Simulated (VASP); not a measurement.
# Band structure of SbAs

SbAs (space group R3̄m, No. 166), a = 3.915 Å and c = 10.540 Å. The bands below were computed with PBEsol in VASP (12 × 12 × 12 k-points). Zero is the Fermi level.

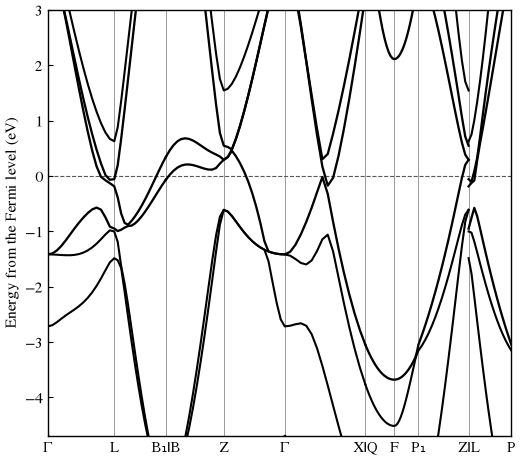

Three bands cross the Fermi level on these lines, so there is no gap. The lowest of them runs from −3.68 eV at F to 0.46 eV between Z and Γ (about 13 % of the way from Z). Another, higher up, runs from −0.88 eV between L and B₁ (about 27 % of the way from L) to 3.82 eV at Γ. No spin–orbit coupling is included, which for Sb changes the bands noticeably.

The run (VASP, SCF and bands, PBEsol, SbAs, 2 atoms, k-mesh 12×12×12, cutoff 400 eV) took 37 s on 2 MPI ranks of Intel Xeon 6975P-C (Granite Rapids), shared host.
